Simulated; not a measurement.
**Two runs on AlGaN₂**

System: AlGaN₂ (P1, 4 atoms in the cell).
Method of the first run: DFT PBE, scalar-relativistic, plane waves, PAW, no spin polarisation.

The structure derives from a Materials Project entry. Text and figures count atoms from 1; the logs count them from 0 in places.

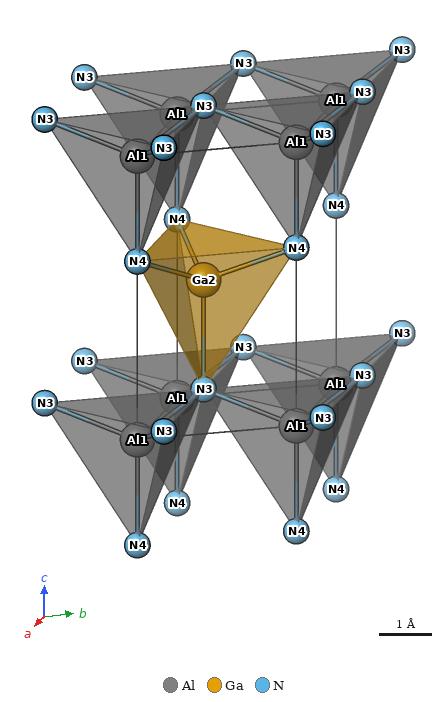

Figure 1. The input geometry (polyhedral view of the cell of the calculation, seen slightly off an axis; polyhedra are completed across the faces of the cell; atoms are numbered from 1 in the order of the input).

**Input file, the first run**
```yaml
crystal:
  lattice:
    - [3.1721314644, -0.0845373035, 0.0]
    - [-1.6592771846, 2.7894150841, 0.0]
    - [0.0, 0.0, 5.7084566207]
  atoms:
    - { symbol: Al, position: [0.0, 0.0, 0.9992699355] }
    - { symbol: Ga, position: [0.6666666667, 0.3333333333, 0.4972431078] }
    - { symbol: "N", position: [0.6666666667, 0.3333333333, 0.1117038913] }
    - { symbol: "N", position: [0.0, 0.0, 0.6281830753] }
basis:
  ecutwfc: 520.0
kpoints:
  mp_grid: { grid: [12, 12, 6] }
hamiltonian:
  xc: pbe
scf:
  occupations: { method: gaussian, width: 0.05 }
output:
  forces: true
  stress: true
  eigenvalues: true
```

Launched with:
```bash
dft run input.yaml --threads 1 --pin off --max-ram 2048MiB --backend cpu --events-out ev --progress --plain --runs-dir out
```

Hardware: 1 thread of Arm Neoverse V1, 24 GiB of memory available, shared host.

**Output, shortened to warnings, some set-up lines, iterations and results (the first run)**
```
Basis set: ecut = 520 eV, 1327 PW (Γ), exchange–correlation on 48×50×90 points (8 copies of the dense FFT grid, shifted against one another)
Symmetry: 1 space group operations
k-points: 436 of 864 (time reversal used)
Initial density: superposition of atomic densities (neutral atoms: chi_scale 0, normalization atom), corrected by the library's trained network
[...]
SCF iter   1: F=—  HF=-5091.554630 eV  |F-HF|=—  |Δ(HF+E_count)|=         —  Δρ=2.41e-3  dr2=4.39e-3  ethr=1.77e-3  ⟨swp⟩=5.6  Hψ=38000  notcnv=0
SCF iter   2: F=—  HF=-5091.554325 eV  |F-HF|=—  |Δ(HF+E_count)|=   3.04e-4  Δρ=8.77e-4  dr2=5.31e-4  ethr=1.69e-5  ⟨swp⟩=1.9  Hψ=12325  notcnv=0
SCF iter   3: F=—  HF=-5091.554315 eV  |F-HF|=—  |Δ(HF+E_count)|=   1.05e-5  Δρ=1.88e-4  dr2=6.82e-6  ethr=2.04e-6  ⟨swp⟩=2.2  Hψ=10505  notcnv=0
SCF iter   4: F=—  HF=-5091.554311 eV  |F-HF|=—  |Δ(HF+E_count)|=   4.31e-6  Δρ=4.25e-5  dr2=7.88e-7  ethr=2.62e-8  ⟨swp⟩=2.6  Hψ=12977  notcnv=0
SCF iter   5: F=—  HF=-5091.554311 eV  |F-HF|=—  |Δ(HF+E_count)|=   2.83e-7  Δρ=1.24e-5  dr2=2.77e-7  ethr=3.03e-9  ⟨swp⟩=2.0  Hψ=12545  notcnv=0
SCF iter   6: F=-5091.554311 eV  HF=-5091.554311 eV  |F-HF|=2.53e-9  |Δ(HF+E_count)|=   5.44e-8  Δρ=3.78e-6  dr2=7.33e-9  ethr=3.85e-10  ⟨swp⟩=4.7  Hψ=30522  notcnv=0
SCF 1 converged in 6 iterations: F = -5091.554311 eV  dr2 = 7.33e-9
SCF converged after 6 iterations
Free energy (F): -5091.554311 eV
Harris-Foulkes:  -5091.554311 eV  (|F-HF|=2.53e-9)
Internal energy: -5091.554311 eV  (E = F + TS)
E sigma→0 (E₀):  -5091.554311 eV
Fermi energy:    7.893835 eV
--- Per-component energies (eV) ---
  E_band       = -34.958839
  E_kinetic    = 396.680169
  E_local      = -2719.452358  (includes V_loc(G=0)·N_el)
  E_nonlocal   = 529.237938
  E_hartree    = 1228.592854
  E_xc         = -227.389157
  E_vxc        = -237.801097  (∫ρ·V_xc dr)
  E_paw        = -2715.057857  (= ΣΔE_a)
  E_vpaw       = -460.809621  (= ΣTr[D̂ρ^β])
  E_aug_tail   = 0.000005  (compensation charges beyond the density's cutoff)
  E_ewald      = -1584.165904
  E_smearing   = -0.000000  (= −TS)
  E_closure    = 0.000000  (closes the sum)
  Σ components = -5091.554311   (vs F -5091.554311, Δ=0.00e0)
--- Forces (eV/Å), atoms counted from 1 ---
  atom   1  Al    -0.29334284    -0.04439289    -0.15693377
  atom   2  Ga     0.31793647     0.03549399    -0.05937949
  atom   3  N      0.35486984     0.04326840     0.00480222
  atom   4  N     -0.37946332    -0.03436897     0.21157571
  max |Σ_I F_I| component: 6.47e-5 eV/Å
--- Stress (GPa, compression-positive) ---
       -4.121364       7.303301      -0.083166
        7.303302      -3.962446       0.001300
       -0.083176       0.001248     -29.770158
  P = ⅓ Tr σ = -12.6180 GPa (-126.180 kbar)
```

For the second run the input was changed thus:
```diff
-    - [0.0, 0.0, 5.7084566207]
+    - [0.0, 0.0, 4.9540146511]
```

Predict how the results change.

With the same functional and potentials, the second run lies 110.4 meV per atom lower. The gap on the mesh goes from 1.34 to 2.88 eV. The pressure goes from −12.62 to 8.15 GPa. The largest force goes from 0.436 to 0.770 eV/Å. The volume per atom goes from 12.43 to 10.79 Å³. The number of SCF iterations is the same. The plane waves at Γ go from 1327 to 1137.

**Output, shortened to warnings, some set-up lines, iterations and results (the second run)**
```
Basis set: ecut = 520 eV, 1137 PW (Γ), exchange–correlation on 48×50×80 points (8 copies of the dense FFT grid, shifted against one another)
Symmetry: 1 space group operations
k-points: 436 of 864 (time reversal used)
Initial density: superposition of atomic densities (neutral atoms: chi_scale 0, normalization atom), corrected by the library's trained network
[...]
SCF iter   1: F=—  HF=-5091.996388 eV  |F-HF|=—  |Δ(HF+E_count)|=         —  Δρ=1.90e-3  dr2=2.90e-3  ethr=1.77e-3  ⟨swp⟩=5.2  Hψ=37336  notcnv=0
SCF iter   2: F=—  HF=-5091.996041 eV  |F-HF|=—  |Δ(HF+E_count)|=   3.46e-4  Δρ=8.33e-4  dr2=3.99e-4  ethr=1.12e-5  ⟨swp⟩=2.5  Hψ=15611  notcnv=0
SCF iter   3: F=—  HF=-5091.996019 eV  |F-HF|=—  |Δ(HF+E_count)|=   2.18e-5  Δρ=2.81e-4  dr2=5.80e-5  ethr=1.54e-6  ⟨swp⟩=2.3  Hψ=11918  notcnv=0
SCF iter   4: F=—  HF=-5091.996095 eV  |F-HF|=—  |Δ(HF+E_count)|=   7.54e-5  Δρ=1.08e-4  dr2=1.64e-6  ethr=2.23e-7  ⟨swp⟩=2.0  Hψ=12193  notcnv=0
SCF iter   5: F=—  HF=-5091.996097 eV  |F-HF|=—  |Δ(HF+E_count)|=   1.95e-6  Δρ=2.51e-5  dr2=1.48e-7  ethr=6.31e-9  ⟨swp⟩=2.0  Hψ=12549  notcnv=0
SCF iter   6: F=-5091.996097 eV  HF=-5091.996097 eV  |F-HF|=2.11e-9  |Δ(HF+E_count)|=   2.25e-8  Δρ=5.86e-6  dr2=8.62e-9  ethr=3.85e-10  ⟨swp⟩=5.0  Hψ=35189  notcnv=0
SCF 1 converged in 6 iterations: F = -5091.996097 eV  dr2 = 8.62e-9
SCF converged after 6 iterations
Free energy (F): -5091.996097 eV
Harris-Foulkes:  -5091.996097 eV  (|F-HF|=2.11e-9)
Internal energy: -5091.996097 eV  (E = F + TS)
E sigma→0 (E₀):  -5091.996097 eV
Fermi energy:    10.223237 eV
--- Per-component energies (eV) ---
  E_band       = 6.188105
  E_kinetic    = 407.751452
  E_local      = -2534.008501  (includes V_loc(G=0)·N_el)
  E_nonlocal   = 530.706661
  E_hartree    = 1152.884638
  E_xc         = -231.048675
  E_vxc        = -242.661219  (∫ρ·V_xc dr)
  E_paw        = -2715.992245  (= ΣΔE_a)
  E_vpaw       = -461.371953  (= ΣTr[D̂ρ^β])
  E_aug_tail   = 0.000005  (compensation charges beyond the density's cutoff)
  E_ewald      = -1702.289430
  E_smearing   = -0.000000  (= −TS)
  E_closure    = 0.000000  (closes the sum)
  Σ components = -5091.996097   (vs F -5091.996097, Δ=0.00e0)
--- Forces (eV/Å), atoms counted from 1 ---
  atom   1  Al    -0.40776392    -0.05044160     0.52362951
  atom   2  Ga     0.47308909     0.04345058     0.44022469
  atom   3  N      0.49440645     0.05036134    -0.43696458
  atom   4  N     -0.55974066    -0.04336961    -0.52688085
  max |Σ_I F_I| component: 9.04e-6 eV/Å
--- Stress (GPa, compression-positive) ---
        3.119602       8.644972      -0.176968
        8.644968       3.119659      -0.012061
       -0.176989      -0.012092      18.217814
  P = ⅓ Tr σ = 8.1524 GPa (81.524 kbar)
```

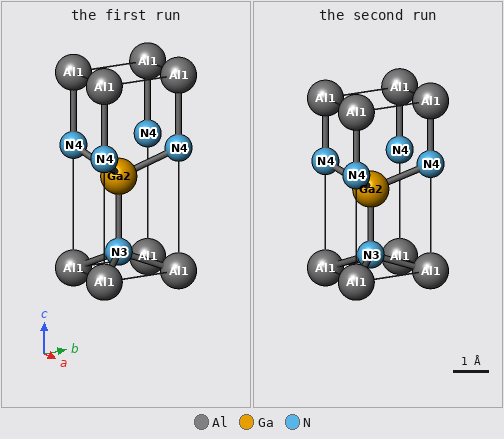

Figure 2. The two input geometries at one scale (ball-and-stick view of the cell of the calculation, seen slightly off an axis). No atom moves by more than 0.005 Å relative to the cell. The drawn cell changes as follows: a stays at 3.173 Å, b stays at 3.246 Å, c 5.708 → 4.954 Å (−13.2 %); the volume changes by −13.2 %. Among the contacts that change: Ga2–N3 2.201 → 1.910 Å, Al1–N4 2.118 → 1.838 Å, Ga2–N4 1.939 → 1.903 Å, Al1–N3 1.901 → 1.874 Å.

**The two runs side by side**

| quantity | the first run | the second run |
| --- | --- | --- |
| outcome | converged | converged |
| free energy per atom (eV) | −1272.8886 | −1272.9990 |
| gap on the mesh (eV) | 1.34 | 2.88 |
| pressure (GPa) | −12.62 | 8.15 |
| volume per atom (Å³) | 12.43 | 10.79 |
| largest force (eV/Å) | 0.436 | 0.770 |
| SCF iterations | 6 | 6 |
| irreducible k-points | 436 | 436 |
| plane waves at Γ | 1327 | 1137 |
| wall time (shared host) | 46 s | 42 s |
